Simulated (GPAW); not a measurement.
# Angle-resolved view of bilayer GaS, part 2 of 4

How far below the vacuum do the levels of bilayer GaS lie, and where along the normal do they sit?

GPAW 26.7.0; DFT, PBEsol, PAW datasets of GPAW, plane waves, scalar-relativistic.

So far: The structure; The crystal that the slab is cut from.

### Step 3. Relaxing the atoms

System of this step: GaS. The cell holds 8 atoms: 4 S and 4 Ga. Cell: a = 3.585 Å, b = 3.585 Å, c = 27.400 Å, α = 90.0°, β = 90.0°, γ = 120.0°. It derives from GaS. How the cell was made: sheets cut from a layered crystal; 2 sheets. Regions: L1, 1 atom (1 S); L2, 1 atom (1 Ga); L3, 1 atom (1 Ga); rest, 5 atoms (3 S and 2 Ga). Vacuum lies along c.

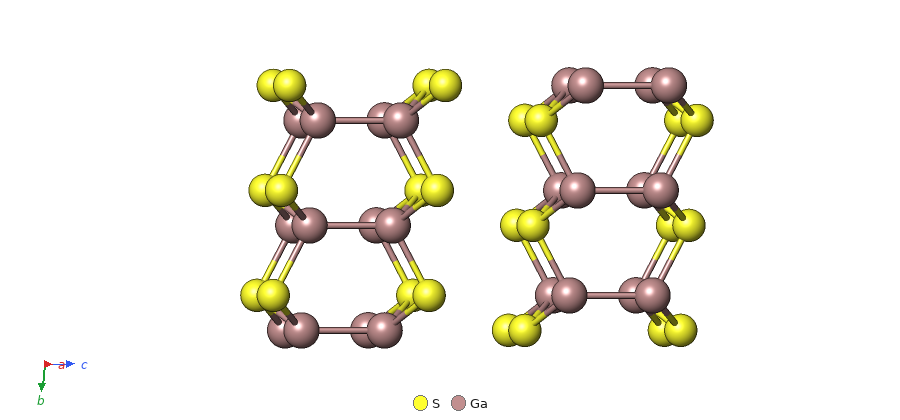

The cell of this step (sulfur yellow, gallium pink). 2×3×1 cells are drawn.

Levels and vacuum steps follow bond lengths, so the atoms are relaxed first.

File run.py:

```python
import json
import numpy as np
from ase import Atoms
from ase.parallel import paropen
from gpaw import GPAW, PW, FermiDirac, Mixer, MixerDif, setup_paths
from ase.constraints import FixAtoms
from ase.optimize import BFGS

setup_paths.insert(0, '.')
atoms = Atoms(['S', 'Ga', 'Ga', 'S', 'S', 'Ga', 'Ga', 'S'],
              cell=[[3.585, 0.0, 0.0], [-1.7925, 3.104701, 0.0], [0.0, 0.0, 27.4]],
              scaled_positions=[[0.333333, 0.666667, 0.726277], [0.666667, 0.333333, 0.686679], [0.666667, 0.333333, 0.596168], [0.333333, 0.666667, 0.556569], [0.666667, 0.333333, 0.443431], [0.333333, 0.666667, 0.403832], [0.333333, 0.666667, 0.313321], [0.666667, 0.333333, 0.273723]],
              pbc=(True, True, True))
params = dict(mode=PW(420),
              xc='PBEsol',
              kpts={'size': (6, 6, 1), 'gamma': True},
              occupations=FermiDirac(0.02),
              nbands=-8,
              maxiter=200,
              txt='gs.txt',
              mixer=Mixer(0.05, 8, 80))
atoms.calc = calc = GPAW(**params)
opt = BFGS(atoms, trajectory='relax.traj', logfile='relax.log')
done = opt.run(fmax=0.03, steps=45)
atoms.get_potential_energy()
ef = calc.get_fermi_level()
nk, ns = len(calc.get_ibz_k_points()), calc.get_number_of_spins()
out = dict(free=atoms.get_potential_energy(force_consistent=True), ef=ef, nel=calc.get_number_of_electrons(), cell=atoms.cell[:], frac=atoms.get_scaled_positions(wrap=False),
           eig=[[calc.get_eigenvalues(k, s) for k in range(nk)] for s in range(ns)], forces=atoms.get_forces(apply_constraint=False), done=bool(done))
out['v'] = calc.get_electrostatic_potential().mean(axis=(0, 1))
with paropen('out.json', 'w') as f:
    json.dump(out, f, default=lambda a: a.tolist())
```

Command:

```
gpaw-setup -f PBEsol S > setup.log
gpaw-setup -f PBEsol Ga > setup.log
OMP_NUM_THREADS=1 mpirun -n 4 gpaw python run.py > run.log
```

Numbers of over 12 decimals in the logs are rounded to 6 here.

The program printed:

```text
__  _  _
 | _ |_)|_||  |
 |__||  | ||/\| - 26.7.0

units:  Angstrom and eV
cores:  4
OpenMP: True

Versions:

Paths:

Git-hashes:

OMP_NUM_THREADS: 1

Environment variables:
  GPAW_CPUPY:          False
  GPAW_DEBUG:          False
  GPAW_MPI_BACKEND:    cgpaw
  GPAW_MPI_OPTIONS:    None
  GPAW_NO_C_EXTENSION: False
  GPAW_NO_GPU_MPI:     False
  GPAW_TRACE:          False
  GPAW_USE_GPUS:       False

Input parameters:
  mode=PW(ecut=420.0),
  kpts=MonkhorstPack(size=(6, 6, 1), gamma=True),
  maxiter=200,
  mixer=Pulay(name='pulay', nmaxold=8, beta=0.05, weight=80, sigma=0.015, g_ss=None),
  nbands=-8,
  occupations=Occupations(name='fermi-dirac', width=0.02, fixmagmom=False),
  xc=XC(name='PBEsol')

Diagonalizing LCAO Hamiltonian
Converting LCAO to pw mode

        S

           Ga

        S  Ga

        Ga S

        Ga

           S

Atoms  # Å, Bohr magnetons
|   | symbol |         x |        y |         z |    initial magnetic moments |
|---|--------|-----------|----------|-----------|-----------------------------|
| 0 |      S | -0.000002 | 2.069802 | 19.899990 | ( 0.0000,  0.0000,  0.0000) |
| 1 |     Ga |  1.792502 | 1.034899 | 18.815005 | ( 0.0000,  0.0000,  0.0000) |
| 2 |     Ga |  1.792502 | 1.034899 | 16.335003 | ( 0.0000,  0.0000,  0.0000) |
| 3 |      S | -0.000002 | 2.069802 | 15.249991 | ( 0.0000,  0.0000,  0.0000) |
| 4 |      S |  1.792502 | 1.034899 | 12.150009 | ( 0.0000,  0.0000,  0.0000) |
| 5 |     Ga | -0.000002 | 2.069802 | 11.064997 | ( 0.0000,  0.0000,  0.0000) |
| 6 |     Ga | -0.000002 | 2.069802 |  8.584995 | ( 0.0000,  0.0000,  0.0000) |
| 7 |      S |  1.792502 | 1.034899 |  7.500010 | ( 0.0000,  0.0000,  0.0000) |

Unit cell  # Å
| periodic |         x |        y |         z |   lengths |     angles |
|----------|-----------|----------|-----------|-----------|------------|
|      yes |  3.585000 | 0.000000 |  0.000000 |  3.585000 |  90.000000 |
|      yes | -1.792500 | 3.104701 |  0.000000 |  3.585000 |  90.000000 |
|      yes |  0.000000 | 0.000000 | 27.400000 | 27.400000 | 120.000001 |

Number of symmetries: 2
Symmetry operations  # r_c * U_cc + t_c -> r_c
|   | kind |            matrix            |
|---|------|------------------------------|
| 0 |  E   |  1, 0, 0,  0, 1, 0,  0, 0, 1 |
| 1 |  i   | -1, 0, 0,  0,-1, 0,  0, 0,-1 |

BZ-sampling:
  Number of BZ points: 36
  Number of IBZ points: 20

  Monkhorst-Pack size: [6, 6, 1]
  Monkhorst-Pack shift: [0.083333, 0.083333, 0.0]

K-points  # in reciprocal-cell coordinates
|     |                                coordinates |     weight |
|-----|--------------------------------------------|------------|
|   0 | (  0.00000000,   0.00000000,   0.00000000) | 0.02777778 |
|   1 | (  0.00000000,   0.16666667,   0.00000000) | 0.05555556 |
|   2 | (  0.00000000,   0.33333333,   0.00000000) | 0.05555556 |
|   3 | (  0.00000000,   0.50000000,   0.00000000) | 0.02777778 |
|   4 | (  0.16666667,  -0.33333333,   0.00000000) | 0.05555556 |
|   5 | (  0.16666667,  -0.16666667,   0.00000000) | 0.05555556 |
|   6 | (  0.16666667,   0.00000000,   0.00000000) | 0.05555556 |
|   7 | (  0.16666667,   0.16666667,   0.00000000) | 0.05555556 |
|   8 | (  0.16666667,   0.33333333,   0.00000000) | 0.05555556 |
|   9 | (  0.16666667,   0.50000000,   0.00000000) | 0.05555556 |
| ... |                                            |            |
|  19 | (  0.50000000,   0.50000000,   0.00000000) | 0.02777778 |

Plane wave coefficients: 6024
Cutoff: 420.0 eV

Spin-components: 1 (collinear spins)
Bands:           26
Projectors:      40
Spin-degeneracy: 2
Datatype:        complex128

  Storage: CPU
  Wave functions: 48_730_240 bytes (12_182_560 per core)
  Projectors: 50_604_480 bytes (12_651_120 per core)

Parallelization:
  kpt:    4
  domain: 1
  band:   1

Density:
  Valence electrons: 36.0
  Components: 1
  Grid points: [ 18  18 135]
  Charge: 0.0  # |e|

Potential:
  Grid points: [ 18  18 135]

species:
  S:
    name:    Sulfur
    Z:       16.0
    valence: 6
    core:    10
    charge:  0.0  # [|e|]
    compensation charges:
      type: gauss
      rc: 0.24  # [Å]
      lmax: 2
    cutoffs:
      filter: 1.77  # [Å]
      core: 1.66  # [Å]
    projectors
    | kind |    occ | energy [eV] | rcut [Å] |
    |------|--------|-------------|----------|
    |   3s |  2.000 |     -17.192 |    0.974 |
    |   3p |  4.000 |      -6.978 |    0.979 |
    |    s |        |      10.020 |    0.974 |
    |    p |        |      20.234 |    0.979 |
    |    d |        |       0.000 |    0.900 |

    Using partial waves for S as LCAO basis

  Ga:
    name:    Gallium
    Z:       31.0
    valence: 3
    core:    28
    charge:  0.0  # [|e|]
    compensation charges:
      type: gauss
      rc: 0.37  # [Å]
      lmax: 2
    cutoffs:
      filter: 2.06  # [Å]
      core: 4.17  # [Å]
    projectors
    | kind |    occ | energy [eV] | rcut [Å] |
    |------|--------|-------------|----------|
    |   4s |  2.000 |      -8.959 |    1.164 |
    |   4p |  1.000 |      -2.572 |    1.164 |
    |    s |        |      18.252 |    1.164 |
    |    p |        |      24.640 |    1.164 |
    |    d |        |       0.000 |    1.164 |

    Using partial waves for Ga as LCAO basis

Reference energy: -254738.538894  # eV

eigensolver:
  PPCG
  Converge bands: occupied
  niter=2

density mixing:
  Pulay-Mixer
  Linear mixing parameters: 0.05
  Old densities: 8
  Fourier metric: weight=80, sigma=0.015

occupation numbers:
  Fermi-Dirac:
    width: 0.0200  # eV

poisson solver:
  ecut: 3360.0  # eV

xc functional:
  name: PBEsol with 2 nearest neighbor stencil

Initialization done in: 2.732 s

convergence criteria:
- Maximum [total energy] change in last 3 cyles: 0.0005 eV / valence electron
- Maximum integral of absolute [dens]ity change: 0.0001 electrons / valence electron
- Maximum integral of absolute [eigenst]ate change: 4e-08 eV^2 / valence electron
maximum number of iterations: 200

SCF iterations
|iter     |     time |      energy | eigst |  dens |
|---------|----------|-------------|-------|-------|
|iter:   1|       0s |  -36.539461 | -0.21 |       |
|iter:   2|       2s |  -36.443594 | -1.64 | -0.93 |
|iter:   3|       4s |  -36.013238 | -2.01 | -0.97 |
|iter:   4|       5s |  -35.947905 | -2.49 | -1.19 |
|iter:   5|       7s |  -35.901339 | -2.24 | -1.34 |
|iter:   6|       9s |  -35.905188 | -3.07 | -1.63 |
|iter:   7|      11s |  -35.890954c| -3.05 | -1.93 |
|iter:   8|      12s |  -35.891589c| -4.26 | -2.50 |
|iter:   9|      14s |  -35.890881c| -4.41 | -2.52 |
|iter:  10|      16s |  -35.890903c| -5.55 | -3.32 |
[...]
Free energy:     -35.903177
  Extrapolated:    -35.903177

dipole moment: (-0.000410, -0.000710, -0.006264)  # |e|*Ang

Fermi level: 0.526
Eigenvalues  # (at kpt = [0.000, 0.000, 0.000])
| band index |      eig [eV] | occ [0-2] |
|------------|---------------|-----------|
[...]
|        ... |               |           |
[...]
Gap: 2.036 eV
Transition (v -> c):
  (s=0, k=0, n=17, [0.00, 0.00, 0.00]) -> (s=0, k=19, n=18, [0.50, 0.50, 0.00])
Direct/indirect transitions are different
Direct gap: 2.207 eV
Transition at: (s=0, k=0, n=17, [0.00, 0.00, 0.00])

Forces  # eV/Ang
|        x |        y |        z |
|----------|----------|----------|
[...]
Force computation time: 0.344  # s

        S

           Ga

        S  Ga

        Ga S

        Ga

           S

Atoms  # Å, Bohr magnetons
|   | symbol |        x |        y |         z |    initial magnetic moments |
|---|--------|----------|----------|-----------|-----------------------------|
| 0 |      S | 0.000001 | 2.069800 | 19.898521 | ( 0.0000,  0.0000,  0.0000) |
| 1 |     Ga | 1.792499 | 1.034901 | 18.800627 | ( 0.0000,  0.0000,  0.0000) |
| 2 |     Ga | 1.792499 | 1.034901 | 16.357866 | ( 0.0000,  0.0000,  0.0000) |
| 3 |      S | 0.000001 | 2.069800 | 15.261374 | ( 0.0000,  0.0000,  0.0000) |
| 4 |      S | 1.792499 | 1.034901 | 12.138626 | ( 0.0000,  0.0000,  0.0000) |
| 5 |     Ga | 0.000001 | 2.069800 | 11.042134 | ( 0.0000,  0.0000,  0.0000) |
| 6 |     Ga | 0.000001 | 2.069800 |  8.599373 | ( 0.0000,  0.0000,  0.0000) |
| 7 |      S | 1.792499 | 1.034901 |  7.501479 | ( 0.0000,  0.0000,  0.0000) |

Unit cell  # Å
| periodic |         x |        y |         z |   lengths |     angles |
|----------|-----------|----------|-----------|-----------|------------|
|      yes |  3.585000 | 0.000000 |  0.000000 |  3.585000 |  90.000000 |
|      yes | -1.792500 | 3.104701 |  0.000000 |  3.585000 |  90.000000 |
|      yes |  0.000000 | 0.000000 | 27.400000 | 27.400000 | 120.000001 |

Initialization done in: 0.513 s

convergence criteria:
- Maximum [total energy] change in last 3 cyles: 0.0005 eV / valence electron
- Maximum integral of absolute [dens]ity change: 0.0001 electrons / valence electron
- Maximum integral of absolute [eigenst]ate change: 4e-08 eV^2 / valence electron
maximum number of iterations: 200

SCF iterations
|iter     |     time |      energy | eigst |  dens |
|---------|----------|-------------|-------|-------|
|iter:   1|      71s |  -35.941612 | -2.79 |       |
|iter:   2|      73s |  -35.921521 | -3.99 | -2.07 |
|iter:   3|      74s |  -35.908099 | -3.56 | -2.29 |
[...]
|iter:   6|      80s |  -35.904318c| -4.59 | -2.89 |
|iter:   7|      81s |  -35.904308c| -6.11 | -3.03 |
|iter:   8|      83s |  -35.904209c| -5.40 | -3.05 |
|iter:   9|      85s |  -35.904207c| -6.79 | -3.59 |
|iter:  10|      86s |  -35.904200c| -6.43 | -3.64 |
|iter:  11|      88s |  -35.904200c| -7.56c| -4.19c|

Converged in 11 steps
SCF loop duration: 18.483 s (1.680 s/step)
Energy contributions relative to reference atoms: (reference = -254738.538894)

Energy contributions:
  Kinetic:          76.126891
  Coulomb:         -68.982349
  Zero:              0.243382
  External:          0.000000
  Xc:              -43.292124
  Entropy:          -0.000000
  Spinorbit:         0.000000
  ----------------------------
  Free energy:     -35.904200
  Extrapolated:    -35.904200

dipole moment: (-0.000112, -0.000194, -0.001713)  # |e|*Ang

Fermi level: 0.526
Eigenvalues  # (at kpt = [0.000, 0.000, 0.000])
| band index |      eig [eV] | occ [0-2] |
|------------|---------------|-----------|
[...]
|        ... |               |           |
[...]
Gap: 2.031 eV
Transition (v -> c):
  (s=0, k=0, n=17, [0.00, 0.00, 0.00]) -> (s=0, k=3, n=18, [0.00, 0.50, 0.00])
Direct/indirect transitions are different
Direct gap: 2.206 eV
Transition at: (s=0, k=0, n=17, [0.00, 0.00, 0.00])

Forces  # eV/Ang
|        x |        y |        z |
|----------|----------|----------|
[...]
Force computation time: 0.342  # s

        S

           Ga

        S  Ga

        Ga S

        Ga

           S

Atoms  # Å, Bohr magnetons
|   | symbol |        x |        y |         z |    initial magnetic moments |
|---|--------|----------|----------|-----------|-----------------------------|
| 0 |      S | 0.000001 | 2.069800 | 19.898964 | ( 0.0000,  0.0000,  0.0000) |
| 1 |     Ga | 1.792499 | 1.034901 | 18.800111 | ( 0.0000,  0.0000,  0.0000) |
| 2 |     Ga | 1.792499 | 1.034901 | 16.358765 | ( 0.0000,  0.0000,  0.0000) |
| 3 |      S | 0.000001 | 2.069800 | 15.261346 | ( 0.0000,  0.0000,  0.0000) |
| 4 |      S | 1.792499 | 1.034901 | 12.138654 | ( 0.0000,  0.0000,  0.0000) |
| 5 |     Ga | 0.000001 | 2.069800 | 11.041235 | ( 0.0000,  0.0000,  0.0000) |
| 6 |     Ga | 0.000001 | 2.069800 |  8.599889 | ( 0.0000,  0.0000,  0.0000) |
| 7 |      S | 1.792499 | 1.034901 |  7.501036 | ( 0.0000,  0.0000,  0.0000) |

Unit cell  # Å
| periodic |         x |        y |         z |   lengths |     angles |
|----------|-----------|----------|-----------|-----------|------------|
|      yes |  3.585000 | 0.000000 |  0.000000 |  3.585000 |  90.000000 |
|      yes | -1.792500 | 3.104701 |  0.000000 |  3.585000 |  90.000000 |
|      yes |  0.000000 | 0.000000 | 27.400000 | 27.400000 | 120.000001 |

Initialization done in: 0.532 s

convergence criteria:
- Maximum [total energy] change in last 3 cyles: 0.0005 eV / valence electron
- Maximum integral of absolute [dens]ity change: 0.0001 electrons / valence electron
- Maximum integral of absolute [eigenst]ate change: 4e-08 eV^2 / valence electron
maximum number of iterations: 200

SCF iterations
|iter     |     time |      energy | eigst |  dens |
|---------|----------|-------------|-------|-------|
|iter:   1|      90s |  -35.904289c| -5.57 |       |
|iter:   2|      92s |  -35.904286c| -7.21 | -3.59 |
|iter:   3|      94s |  -35.904277c| -6.72 | -3.63 |
|iter:   4|      95s |  -35.904274c| -7.24 | -3.87 |
|iter:   5|      97s |  -35.904273c| -7.29 | -4.09c|
|iter:   6|      99s |  -35.904272c| -7.73c| -4.26c|

Converged in 6 steps
SCF loop duration: 9.829 s (1.638 s/step)
Energy contributions relative to reference atoms: (reference = -254738.538894)

Energy contributions:
  Kinetic:          76.039420
  Coulomb:         -68.910465
  Zero:              0.243361
  External:          0.000000
  Xc:              -43.276588
  Entropy:          -0.000000
  Spinorbit:         0.000000
  ----------------------------
  Free energy:     -35.904272
  Extrapolated:    -35.904272

dipole moment: (0.000151, 0.000262, 0.002315)  # |e|*Ang

Fermi level: 0.526
Eigenvalues  # (at kpt = [0.000, 0.000, 0.000])
| band index |      eig [eV] | occ [0-2] |
|------------|---------------|-----------|
[...]
|        ... |               |           |
[...]
|         18 |         1.826 |     0.000 |
|         19 |         2.202 |     0.000 |
|         20 |         2.897 |     0.000 |
|         21 |         3.001 |     0.000 |
|         22 |         4.686 |     0.000 |
|         23 |         4.686 |     0.000 |
|         24 |         4.742 |     0.000 |
|         25 |         4.742 |     0.000 |

Gap: 2.032 eV
Transition (v -> c):
  (s=0, k=0, n=17, [0.00, 0.00, 0.00]) -> (s=0, k=3, n=18, [0.00, 0.50, 0.00])
Direct/indirect transitions are different
Direct gap: 2.210 eV
Transition at: (s=0, k=0, n=17, [0.00, 0.00, 0.00])

Forces  # eV/Ang
|        x |        y |        z |
|----------|----------|----------|
| -0.00002 |  0.00001 |  0.01960 |  # S    0
|  0.00002 | -0.00001 |  0.00696 |  # Ga   1
|  0.00002 | -0.00001 |  0.01511 |  # Ga   2
| -0.00002 |  0.00001 |  0.00165 |  # S    3
|  0.00002 | -0.00001 | -0.00165 |  # S    4
| -0.00002 |  0.00001 | -0.01511 |  # Ga   5
| -0.00002 |  0.00001 | -0.00696 |  # Ga   6
|  0.00002 | -0.00001 | -0.01960 |  # S    7

Force computation time: 0.366  # s
```

The job ended after 1.8 min (4 MPI ranks of Intel Xeon Platinum 8259CL at 2.50GHz (Skylake/Cascade Lake), shared host).

Relaxation path:

```
step  energy less that of the first step (eV)  largest force (eV/Å)
   1                                   0.0000                0.3748
   2                                  -0.0072                0.2484
   3                                  -0.0121                0.0563
   4                                  -0.0123                0.0537
   5                                  -0.0133                0.0336
   6                                  -0.0134                0.0196
```

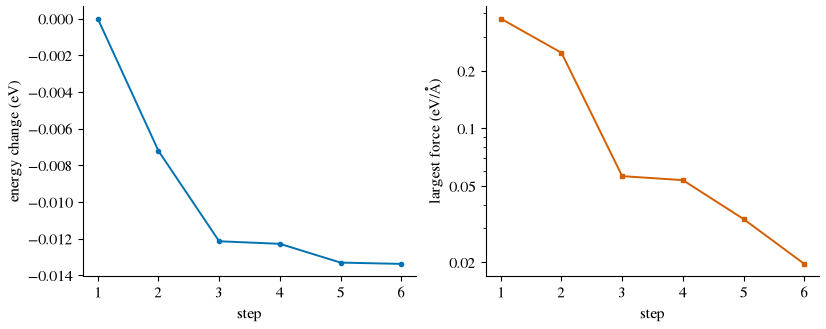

Energy and largest force along the relaxation.

The atoms that moved most (Å):

```
atom     dx     dy      dz  length
 Ga3  0.000  0.000   0.024   0.024
 Ga6  0.000  0.000  -0.024   0.024
 Ga7  0.000  0.000   0.015   0.015
 Ga2  0.000  0.000  -0.015   0.015
  S5  0.000  0.000  -0.011   0.011
  S4  0.000  0.000   0.011   0.011
```

Final coordinates:

```xyz
8
Lattice="3.5850 0.0000 0.0000 -1.7925 3.1047 0.0000 0.0000 0.0000 27.4000" Properties=species:S:1:pos:R:3
S     0.0000    2.0698   19.8990
Ga    1.7925    1.0349   18.8001
Ga    1.7925    1.0349   16.3588
S     0.0000    2.0698   15.2613
S     1.7925    1.0349   12.1387
Ga    0.0000    2.0698   11.0412
Ga    0.0000    2.0698    8.5999
S     1.7925    1.0349    7.5010
```

A gap read on the k-mesh alone can miss the band edges.

This step gave:

| Property | Result |
| --- | --- |
| free energy | -35.90 eV |
| Fermi energy | 0.5263 eV |
| gap on the k-mesh | 2.032 eV |
| ionisation potential, upper face | 6.020 eV |
| upper vacuum level less the lowest empty level (Kohn–Sham affinity) | 3.988 eV |
| ionisation potential, lower face | 6.020 eV |

The relaxation ends 1.7 meV an atom lower, with a reported largest force of 0.020 eV/Å.

(Continued in part 3 of 4.)

[Logs are printed without paths, hosts, clocks, repeated set-up lines and the standing remarks that a program may print on its own settings, such as how far it seeks lower states.]

[Hosts, paths, dates, database ids (printed as entryN), source tags and the programs' standing remarks are cut or masked in the printed files.]

[Maps of the electrostatic potential energy from the unnamed code leave out the sawtooth potential of an applied field or a dipole correction, so their vacuum need not be flat; work functions include it.]
